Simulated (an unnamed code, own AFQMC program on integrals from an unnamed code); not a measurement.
# BSiH (singlet): AFQMC on the coupled-cluster ladder at distance Si1–B2 = 3.778 Å, 6-31G

Aim: compute BSiH (singlet) with auxiliary-field quantum Monte Carlo on the same integrals as coupled cluster, and set the energies side by side.

Program: unnamed code, Gaussian basis, and an in-house AFQMC program on its integrals; all values are calculated. Level of theory: 6-31G, frozen cores. These are calculated values, not measurements.

The runs, in order: Full CI; PBE (unrestricted); CCSD(T) on RHF; r2SCAN (unrestricted); PBE0 (unrestricted); Full CI; B3LYP (unrestricted); CCSDT(Q) on RHF; wB97M-V (unrestricted); B2PLYP (unrestricted); CCSDTQ on RHF; Phaseless AFQMC, CISD trial on RHF; Phaseless AFQMC, single-determinant trial on RHF; Phaseless AFQMC, CID trial on RHF; Free-projection AFQMC, CID trial on RHF; UHF; CCSD(T) on UHF; CCSDT(Q) on UHF; CCSDTQ on UHF; Phaseless AFQMC, CISD trial on UHF; Phaseless AFQMC, single-determinant trial on UHF; Phaseless AFQMC, CID trial on UHF; Free-projection AFQMC, CID trial on UHF.

9 further runs of the same task are left out: 9 that didn't finish.

### Step 1. The system

The geometry derives from a PBE0/def2-TZVP stationary point (not a proven minimum). One bond is set to the value named and the two fragments are kept rigid.

3 atoms, charge 0, spin multiplicity 1.

Atoms are counted from 1 here; the program's logs count them from 0.

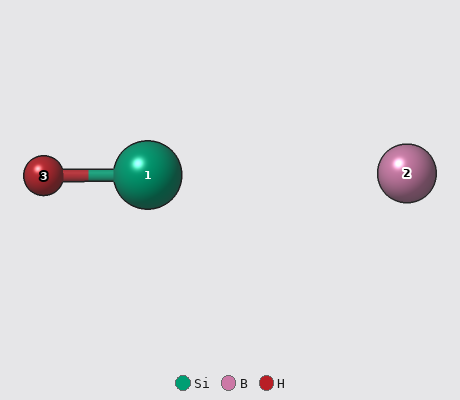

The structure; silicon teal, boron pink, hydrogen red; atoms are numbered from 1 in the order of the file.

### Step 2. Full CI

in.yaml reads:

```yaml
crystal:
  periodic: [false, false, false]
  atoms:
    - {symbol: Si, position_ang: [0.000000, 0.000000, 0.754045]}
    - {symbol: B, position_ang: [0.000000, 0.000000, -3.023955]}
    - {symbol: H, position_ang: [0.000000, 0.000000, 2.269910]}
basis:
  gaussian: {orbitals: 6-31G}
correlation: {method: fci, electrons: outside_noble_gas}
```

Run with:

```console
$ dft run in.yaml --threads 1 --pin off --events-out ev --progress --plain --max-ram 16896MiB --backend cuda --devices 0, --max-vram 18GiB
```

Output, cut to the lines that bear on the results:

```text
Functional definition: HF
  name "HF"
  cite "Fock, Z. Phys. 61, 126 (1930) doi:10.1007/BF01340294"
  parent pbe
[...]
492 factors; integrals over basis functions are off by at most 1.0e-7 eV
[...]
mean field -8539.02607220 eV, -313.8034201935 hartree, gradient 3.7e-6 eV, S^2 0.000000; 12 other end points of the search recorded, 0 dependent functions left out; unrestricted orbitals would lower it
determinant -8539.02607220 eV, -313.8034201935 hartree, with singles and doubles -8543.55172842 eV, -313.9697349921 hartree
determinant -8538.13356648 eV, -313.7706212133 hartree, with singles and doubles -8542.95821481 eV, -313.9479237693 hartree
unrestricted determinant -8541.98936639 eV, -313.9123192465 hartree, S^2 1.0045
6 core orbitals not correlated: weight in the atoms' cores, before any rotation towards them, 1.000 or more for the frozen orbitals, at most 0.000 for the correlated occupied ones
reference -8539.02607220 eV, -313.8034201935 hartree; 4, 4 occupied and 14, 14 virtual orbitals, 492 factors
state -8544.39904676 eV, -314.0008733667 hartree
Total energy: -8544.39904676 eV, -314.0008733667 hartree
```

It took 8.5 s on 1 × NVIDIA H100 80GB HBM3 with 1 thread of AMD EPYC 7R13 (Zen 3), shared host; peak host memory 1.5 GiB.

From the report: 2,341,648 determinants, symmetry A1.

### Step 3. PBE (unrestricted)

in.yaml: that of step 2 with these lines changed.

```diff
@@ -8,2 +8,4 @@
   gaussian: {orbitals: 6-31G}
-correlation: {method: fci, electrons: outside_noble_gas}
+magnetization: {spin_polarized: true, initial_magnetization: 0}
+hamiltonian: {xc: {name: PBE}}
+output: {orbitals: {seedname: orbitals}}
```

Run with:

```console
$ dft run in.yaml --threads 1 --pin off --events-out ev --progress --plain --max-ram 5632MiB --backend cpu
```

Output, cut to the lines that bear on the results:

```text
Functional definition: PBE
  name "PBE"
  cite "Perdew, Burke & Ernzerhof, Phys. Rev. Lett. 77, 3865 (1996) doi:10.1103/PhysRevLett.77.3865"
  parent pbe
[...]
298 factors; integrals over basis functions are off by at most 2.1e-4 eV
[...]
mean field -8555.45655363 eV, -314.4072292491 hartree, gradient 2.6e-6 eV, S^2 1.002117; 20 other end points of the search recorded, 0 dependent functions left out
reference -8555.45658707 eV, -314.4072304782 hartree; 10, 10 occupied and 14, 14 virtual orbitals, 298 factors
Total energy: -8555.45658707 eV, -314.4072304782 hartree
```

Wall time 4 s (1 thread of AMD EPYC 7R13 (Zen 3), shared host); peak memory 1.5 GiB.

From the report: ⟨S²⟩ of the determinant 1.002 (pure singlet: 0.00). The determinant is far from a pure spin state, so its energy mixes those of several spin states (harmless only where they are near-degenerate, as at dissociation).

### Step 4. CCSD(T) on RHF

in.yaml: that of step 3 with these lines changed.

```diff
@@ -8,4 +8,3 @@
   gaussian: {orbitals: 6-31G}
-magnetization: {spin_polarized: true, initial_magnetization: 0}
-hamiltonian: {xc: {name: PBE}}
-output: {orbitals: {seedname: orbitals}}
+magnetization: {spin_polarized: false}
+correlation: {method: ccsd_t, electrons: outside_noble_gas, hamiltonian_folder: ham}
```

Run with:

```console
$ dft run in.yaml --threads 1 --pin off --events-out ev --progress --plain --max-ram 16896MiB --backend cuda --devices 0, --max-vram 18GiB
```

Output, cut to the lines that bear on the results:

```text
Functional definition: HF
  name "HF"
  cite "Fock, Z. Phys. 61, 126 (1930) doi:10.1007/BF01340294"
  parent pbe
[...]
298 factors; integrals over basis functions are off by at most 2.1e-4 eV
[...]
mean field -8539.02607420 eV, -313.8034202672 hartree, gradient 3.5e-6 eV, S^2 0.000000; 14 other end points of the search recorded, 0 dependent functions left out; unrestricted orbitals would lower it
[...]
reference -8539.02607420 eV, -313.8034202672 hartree; 4, 4 occupied and 14, 14 virtual orbitals, 298 factors
second order -3.27575945 eV of doubles, -0.00000000 eV of singles
cycle   1  -3.14550995 eV  change    -1.0e0 eV  update   1.6e-1
[...]
cycle  26  -5.16076428 eV  change    7.9e-7 eV  update   2.9e-7
perturbative correction -0.36270819 eV, -0.0133292800 hartree
WARN: these amplitudes may be one of several solutions (largest doubles amplitude 0.86, level shift 5.25 eV)
Total energy: -8544.54954667 eV, -314.0064041364 hartree
```

It took 9.5 s on 1 × NVIDIA H100 80GB HBM3 with 1 thread of AMD EPYC 7R13 (Zen 3), shared host; peak host memory 1.5 GiB.

From the report: correlation -5.5235 eV; T1 0.092; largest double amplitude 0.86. The report flags that the cluster equations may have other roots.

This run also writes the integrals to the folder ham.

### Step 5. r2SCAN (unrestricted)

in.yaml: that of step 4 with these lines changed.

```diff
@@ -8,3 +8,3 @@
   gaussian: {orbitals: 6-31G}
-magnetization: {spin_polarized: false}
-correlation: {method: ccsd_t, electrons: outside_noble_gas, hamiltonian_folder: ham}
+magnetization: {spin_polarized: true, initial_magnetization: 0}
+hamiltonian: {xc: {name: r2SCAN}}
```

Run with:

```console
$ dft run in.yaml --threads 1 --pin off --events-out ev --progress --plain --max-ram 5632MiB --backend cpu
```

Output, cut to the lines that bear on the results:

```text
Functional definition: r2SCAN
  name "r2SCAN"
  cite "Furness, Kaplan, Ning, Perdew & Sun, J. Phys. Chem. Lett. 11, 8208 (2020) doi:10.1021/acs.jpclett.0c02405"
  cite "Furness, Kaplan, Ning, Perdew & Sun, J. Phys. Chem. Lett. 11, 9248 (2020) doi:10.1021/acs.jpclett.0c03077"
  parent r2scan
[...]
298 factors; integrals over basis functions are off by at most 2.1e-4 eV
[...]
mean field -8559.32239003 eV, -314.5492961167 hartree, gradient 2.3e-6 eV, S^2 1.003063; 14 other end points of the search recorded, 0 dependent functions left out
reference -8559.32240116 eV, -314.5492965256 hartree; 10, 10 occupied and 14, 14 virtual orbitals, 298 factors
Total energy: -8559.32240116 eV, -314.5492965256 hartree
```

Run time: 8 s. Hardware: 1 thread of AMD EPYC 7R13 (Zen 3), shared host; peak memory 1.5 GiB.

From the report: ⟨S²⟩ of the determinant 1.003 (pure singlet: 0.00). The determinant is far from a pure spin state, so its energy mixes those of several spin states (harmless only where they are near-degenerate, as at dissociation).

### Step 6. PBE0 (unrestricted)

in.yaml: that of step 5 with these lines changed.

```diff
@@ -9,2 +9,3 @@
 magnetization: {spin_polarized: true, initial_magnetization: 0}
-hamiltonian: {xc: {name: r2SCAN}}
+hamiltonian: {xc: {name: PBE0}}
+output: {orbitals: {seedname: orbitals}}
```

The command is unchanged.

Output, cut to the lines that bear on the results:

```text
Functional definition: PBE0
  name "PBE0"
  cite "Adamo & Barone, J. Chem. Phys. 110, 6158 (1999) doi:10.1063/1.478522"
  cite "Perdew, Burke & Ernzerhof, Phys. Rev. Lett. 77, 3865 (1996) doi:10.1103/PhysRevLett.77.3865"
  parent pbe
[...]
298 factors; integrals over basis functions are off by at most 2.1e-4 eV
[...]
mean field -8556.31959074 eV, -314.4389452780 hartree, gradient 7.4e-6 eV, S^2 1.001837; 14 other end points of the search recorded, 0 dependent functions left out
reference -8556.31961562 eV, -314.4389461922 hartree; 10, 10 occupied and 14, 14 virtual orbitals, 298 factors
Total energy: -8556.31961562 eV, -314.4389461922 hartree
```

Run time: 4 s. Hardware: 1 thread of AMD EPYC 7R13 (Zen 3), shared host; peak memory 1.5 GiB.

From the report: ⟨S²⟩ of the determinant 1.002 (pure singlet: 0.00). The determinant is far from a pure spin state, so its energy mixes those of several spin states (harmless only where they are near-degenerate, as at dissociation).

### Step 7. Full CI

in.yaml reads:

```yaml
hamiltonian:
  integrals:
    folder: ../ham
correlation: {method: fci}
```

Run with:

```console
$ dft run in.yaml --threads 1 --pin off --events-out ev --progress --plain --max-ram 16896MiB --backend cuda --devices 0, --max-vram 18GiB
```

Output:

```text
Functional definition: HF
  name "HF"
  cite "Fock, Z. Phys. 61, 126 (1930) doi:10.1007/BF01340294"
  parent pbe
  exchange = exact_x
  correlation = 0
reference -8539.02607420 eV, -313.8034202672 hartree; 4, 4 occupied and 14, 14 virtual orbitals, 298 factors
state -8544.39902182 eV, -314.0008724501 hartree
Total energy: -8544.39902182 eV, -314.0008724501 hartree
```

It took 7 s on 1 × NVIDIA H100 80GB HBM3 with 1 thread of AMD EPYC 7R13 (Zen 3), shared host; peak host memory 1.5 GiB.

From the report: 2,341,648 determinants.

### Step 8. B3LYP (unrestricted)

in.yaml reads:

```yaml
crystal:
  periodic: [false, false, false]
  atoms:
    - {symbol: Si, position_ang: [0.000000, 0.000000, 0.754045]}
    - {symbol: B, position_ang: [0.000000, 0.000000, -3.023955]}
    - {symbol: H, position_ang: [0.000000, 0.000000, 2.269910]}
basis:
  gaussian: {orbitals: 6-31G}
magnetization: {spin_polarized: true, initial_magnetization: 0}
hamiltonian: {xc: {name: B3LYP}}
```

Run with:

```console
$ dft run in.yaml --threads 1 --pin off --events-out ev --progress --plain --max-ram 5632MiB --backend cpu
```

Output, cut to the lines that bear on the results:

```text
Functional definition: B3LYP
  name "B3LYP"
  cite "Stephens, Devlin, Chabalowski & Frisch, J. Phys. Chem. 98, 11623 (1994) doi:10.1021/j100096a001"
  cite "Becke, Phys. Rev. A 38, 3098 (1988) doi:10.1103/PhysRevA.38.3098"
  cite "Lee, Yang & Parr, Phys. Rev. B 37, 785 (1988) doi:10.1103/PhysRevB.37.785"
  cite "Vosko, Wilk & Nusair, Can. J. Phys. 58, 1200 (1980) doi:10.1139/p80-159"
[...]
298 factors; integrals over basis functions are off by at most 2.1e-4 eV
[...]
mean field -8561.56590458 eV, -314.6317437556 hartree, gradient 9.4e-6 eV, S^2 1.001487; 17 other end points of the search recorded, 0 dependent functions left out
reference -8561.56612019 eV, -314.6317516789 hartree; 10, 10 occupied and 14, 14 virtual orbitals, 298 factors
Total energy: -8561.56612019 eV, -314.6317516789 hartree
```

Wall time 4.2 s (1 thread of AMD EPYC 7R13 (Zen 3), shared host); peak memory 1.5 GiB.

From the report: ⟨S²⟩ of the determinant 1.001 (pure singlet: 0.00). The determinant is far from a pure spin state, so its energy mixes those of several spin states (harmless only where they are near-degenerate, as at dissociation).

### Step 9. CCSDT(Q) on RHF

in.yaml: that of step 8 with these lines changed.

```diff
@@ -8,3 +8,3 @@
   gaussian: {orbitals: 6-31G}
-magnetization: {spin_polarized: true, initial_magnetization: 0}
-hamiltonian: {xc: {name: B3LYP}}
+magnetization: {spin_polarized: false}
+correlation: {method: ccsdt_q, electrons: outside_noble_gas}
```

Run with:

```console
$ dft run in.yaml --threads 1 --pin off --events-out ev --progress --plain --max-ram 16896MiB --backend cuda --devices 0, --max-vram 18GiB
```

Output, cut to the lines that bear on the results:

```text
Functional definition: HF
  name "HF"
  cite "Fock, Z. Phys. 61, 126 (1930) doi:10.1007/BF01340294"
  parent pbe
[...]
492 factors; integrals over basis functions are off by at most 1.0e-7 eV
[...]
mean field -8539.02607220 eV, -313.8034201935 hartree, gradient 3.7e-6 eV, S^2 0.000000; 14 other end points of the search recorded, 0 dependent functions left out; unrestricted orbitals would lower it
[...]
reference -8539.02607220 eV, -313.8034201935 hartree; 4, 4 occupied and 14, 14 virtual orbitals, 492 factors
second order -3.27582102 eV of doubles, -0.00000000 eV of singles
cycle   1  -3.14552290 eV  change    -1.0e0 eV  update   1.6e-1
[...]
cycle  35  -5.35499179 eV  change    4.4e-8 eV  update   3.3e-7
perturbative correction -0.00798754 eV, -0.0002935368 hartree
WARN: these amplitudes may be one of several solutions (largest doubles amplitude 0.90, level shift 5.25 eV)
Total energy: -8544.38905153 eV, -314.0005060490 hartree
```

Wall time 9.5 s (1 × NVIDIA H100 80GB HBM3 with 1 thread of AMD EPYC 7R13 (Zen 3), shared host); peak host memory 1.5 GiB.

From the report: correlation -5.3630 eV; T1 0.091; largest double amplitude 0.90. The report flags that the cluster equations may have other roots.

### Step 10. wB97M-V (unrestricted)

in.yaml: that of step 9 with these lines changed.

```diff
@@ -8,3 +8,4 @@
   gaussian: {orbitals: 6-31G}
-magnetization: {spin_polarized: false}
-correlation: {method: ccsdt_q, electrons: outside_noble_gas}
+magnetization: {spin_polarized: true, initial_magnetization: 0}
+hamiltonian: {xc: {name: wB97M-V}}
+output: {orbitals: {seedname: orbitals}}
```

Run with:

```console
$ dft run in.yaml --threads 1 --pin off --events-out ev --progress --plain --max-ram 5632MiB --backend cpu
```

Output, cut to the lines that bear on the results:

```text
Functional definition: wB97M-V
  name "wB97M-V"
  cite "Mardirossian & Head-Gordon, J. Chem. Phys. 144, 214110 (2016) doi:10.1063/1.4952647"
  cite "Becke, J. Chem. Phys. 107, 8554 (1997) doi:10.1063/1.475007"
  cite "Vydrov & Van Voorhis, J. Chem. Phys. 133, 244103 (2010) doi:10.1063/1.3521275"
  # Of w^i u^j: cxij and so on, Table III.
[...]
  gx(w, u) = 1 - cx + cx01*u + cx10*w
[...]
298 factors; integrals over basis functions are off by at most 2.1e-4 eV
116 factors; integrals over basis functions are off by at most 1.0e-5 eV
[...]
mean field -8559.87476473 eV, -314.5695955123 hartree, gradient 7.8e-6 eV, S^2 1.001067; 9 other end points of the search recorded, 0 dependent functions left out
reference -8559.87480020 eV, -314.5695968156 hartree; 10, 10 occupied and 14, 14 virtual orbitals, 298 factors
Total energy: -8559.87480020 eV, -314.5695968156 hartree
```

It took 10 s on 1 thread of AMD EPYC 7R13 (Zen 3), shared host; peak memory 1.5 GiB.

From the report: ⟨S²⟩ of the determinant 1.001 (pure singlet: 0.00). The determinant is far from a pure spin state, so its energy mixes those of several spin states (harmless only where they are near-degenerate, as at dissociation).

### Step 11. B2PLYP (unrestricted)

in.yaml: that of step 10 with these lines changed.

```diff
@@ -9,3 +9,3 @@
 magnetization: {spin_polarized: true, initial_magnetization: 0}
-hamiltonian: {xc: {name: wB97M-V}}
-output: {orbitals: {seedname: orbitals}}
+hamiltonian: {xc: {name: B2PLYP}}
+correlation: {electrons: outside_noble_gas}
```

Launched as before.

Output, cut to the lines that bear on the results:

```text
Functional definition: B2PLYP
  name "B2PLYP"
  cite "Grimme, J. Chem. Phys. 124, 034108 (2006) doi:10.1063/1.2148954"
  cite "Becke, Phys. Rev. A 38, 3098 (1988) doi:10.1103/PhysRevA.38.3098"
  cite "Lee, Yang & Parr, Phys. Rev. B 37, 785 (1988) doi:10.1103/PhysRevB.37.785"
[...]
298 factors; integrals over basis functions are off by at most 2.1e-4 eV
[...]
mean field -8555.60147494 eV, -314.4125550091 hartree, gradient 1.0e-6 eV, S^2 1.002224; 13 other end points of the search recorded, 0 dependent functions left out
6 core orbitals not correlated: weight in the atoms' cores, before any rotation towards them, 1.000 or more for the frozen orbitals, at most 0.000 for the correlated occupied ones
reference -8555.60161117 eV, -314.4125600153 hartree; 4, 4 occupied and 14, 14 virtual orbitals, 298 factors
second order -1.94560746 eV of doubles, -0.00000000 eV of singles
Total energy: -8556.12692518 eV, -314.4318649493 hartree
```

It took 3.4 s on 1 thread of AMD EPYC 7R13 (Zen 3), shared host; peak memory 1.5 GiB.

From the report: ⟨S²⟩ of the determinant 1.002 (pure singlet: 0.00). The determinant is far from a pure spin state, so its energy mixes those of several spin states (harmless only where they are near-degenerate, as at dissociation).

### Step 12. CCSDTQ on RHF

in.yaml: that of step 11 with these lines changed.

```diff
@@ -8,4 +8,3 @@
   gaussian: {orbitals: 6-31G}
-magnetization: {spin_polarized: true, initial_magnetization: 0}
-hamiltonian: {xc: {name: B2PLYP}}
-correlation: {electrons: outside_noble_gas}
+magnetization: {spin_polarized: false}
+correlation: {method: ccsdtq, electrons: outside_noble_gas}
```

Run with:

```console
$ dft run in.yaml --threads 1 --pin off --events-out ev --progress --plain --max-ram 16896MiB --backend cuda --devices 0, --max-vram 18GiB
```

Output, cut to the lines that bear on the results:

```text
Functional definition: HF
  name "HF"
  cite "Fock, Z. Phys. 61, 126 (1930) doi:10.1007/BF01340294"
  parent pbe
[...]
492 factors; integrals over basis functions are off by at most 1.0e-7 eV
[...]
mean field -8539.02607220 eV, -313.8034201935 hartree, gradient 3.7e-6 eV, S^2 0.000000; 14 other end points of the search recorded, 0 dependent functions left out; unrestricted orbitals would lower it
[...]
reference -8539.02607220 eV, -313.8034201935 hartree; 4, 4 occupied and 14, 14 virtual orbitals, 492 factors
second order -3.27582102 eV of doubles, -0.00000000 eV of singles
cycle   1  -3.14552289 eV  change    -1.0e0 eV  update   1.6e-1
[...]
cycle  64  -5.37105068 eV  change    1.8e-8 eV  update   2.9e-7
WARN: the results are in doubt because among natural orbitals the method converges to other amplitudes
Total energy: -8544.39712288 eV, -314.0008026654 hartree
In doubt: among natural orbitals the method converges to other amplitudes
```

It took 12 s on 1 × NVIDIA H100 80GB HBM3 with 1 thread of AMD EPYC 7R13 (Zen 3), shared host; peak host memory 1.5 GiB.

From the report: correlation -5.3711 eV; T1 0.090; largest double amplitude 0.89. Mind the lines of doubt at the end of the log.

### Step 13. Phaseless AFQMC, CISD trial on RHF

It reads the integrals that the CCSD(T) run on this determinant wrote.

Run with:

```console
$ afqmc ham --method phaseless --trial cisd --walkers 4000 --populations 20 --least-time 60 --time-step 0.005 --steps-per-block 50 --equilibration-blocks 40 --max-blocks 4000 --target-error 0.00034 --factor-cut 1e-05 --seed 1940 --release-times 0.24,0.51,0.99,1.62,2.4 --release-step 0.03 --release-every 3 --taylor-order 6
```

Output:

```text
orbitals 18  electrons 4 4  factors 95 of 298
reference energy -313.80342027 Eh
CCSD correlation -0.18965566 Eh in 17 cycles, weight of the determinant in the CISD state 0.5267
energy of the start -313.993078 Eh
 block  time / (1/Eh)  mean weight  energy / Eh
     1     0.250  0.9999  -313.989537
     2     0.500  0.9999  -313.987873
     3     0.750  0.9999  -313.987389
     4     1.000  1.0000  -313.987497
     5     1.250  0.9998  -313.987795
     6     1.500  1.0000  -313.988636
     7     1.750  1.0001  -313.989173
     8     2.000  0.9999  -313.989696
     9     2.250  1.0000  -313.990323
    10     2.500  0.9998  -313.990803
    11     2.750  1.0000  -313.991285
    13     3.250  1.0000  -313.991810
    15     3.750  1.0000  -313.993539
    17     4.250  1.0000  -313.993943
    19     4.750  0.9999  -313.995003
    21     5.250  1.0000  -313.994526
    23     5.750  1.0000  -313.994604
    25     6.250  1.0000  -313.995660
    27     6.750  0.9999  -313.996175
    29     7.250  1.0000  -313.996983
    31     7.750  1.0000  -313.995656
    33     8.250  0.9999  -313.998040
    35     8.750  0.9997  -313.996910
    37     9.250  1.0000  -313.994455
    39     9.750  1.0001  -313.995499
    41    10.250  1.0001  -313.995935
    43    10.750  0.9999  -313.995749
    45    11.250  0.9997  -313.994079
    47    11.750  0.9998  -313.992774
    49    12.250  1.0000  -313.993015
    51    12.750  1.0001  -313.993599
    53    13.250  0.9998  -313.993410
    55    13.750  0.9998  -313.995818
    57    14.250  0.9997  -313.994929
    59    14.750  1.0001  -313.994254
    61    15.250  0.9997  -313.994915
    63    15.750  1.0001  -313.995105
    65    16.250  1.0002  -313.994563
    67    16.750  0.9999  -313.995587
    69    17.250  0.9998  -313.995670
    71    17.750  1.0002  -313.993964
    73    18.250  1.0001  -313.992303
    75    18.750  1.0001  -313.993407
    77    19.250  1.0002  -313.992684
    79    19.750  0.9999  -313.994673
    81    20.250  1.0000  -313.992588
    83    20.750  1.0002  -313.993276
    85    21.250  1.0000  -313.993891
    87    21.750  0.9999  -313.993329
    89    22.250  0.9998  -313.994888
    91    22.750  1.0002  -313.997739
    93    23.250  0.9999  -313.996258
    95    23.750  0.9999  -313.995152
    97    24.250  0.9998  -313.995095
    99    24.750  0.9999  -313.993135
   101    25.250  0.9999  -313.993940
   103    25.750  1.0001  -313.997893
   105    26.250  1.0000  -313.993064
   107    26.750  0.9996  -313.993623
   109    27.250  1.0000  -313.993832
error from the spread of 20 populations
released: time / (1/Eh)  energy / Eh  error  mean overlap
  0.24  -313.994664  0.000327  1.0027
  0.51  -313.995187  0.000309  1.0039
  0.99  -313.995713  0.000340  1.0047
  1.62  -313.996588  0.000319  1.0063
  2.40  -313.997481  0.000304  1.0073
energy -313.994378 +/- 0.000300 Eh
```

Energy -8544.2223 ± 0.0082 eV. Caveats: constraint bias not in the error; other roots.

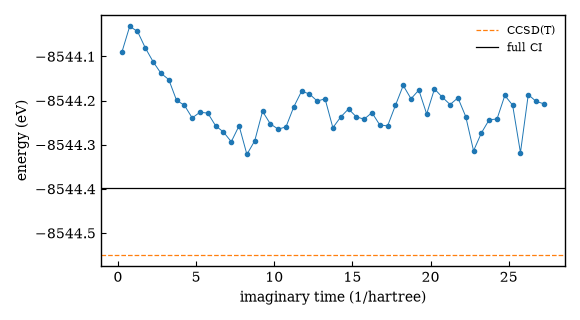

Block energies along the walk.

(Part 1 of 3 ends here.)
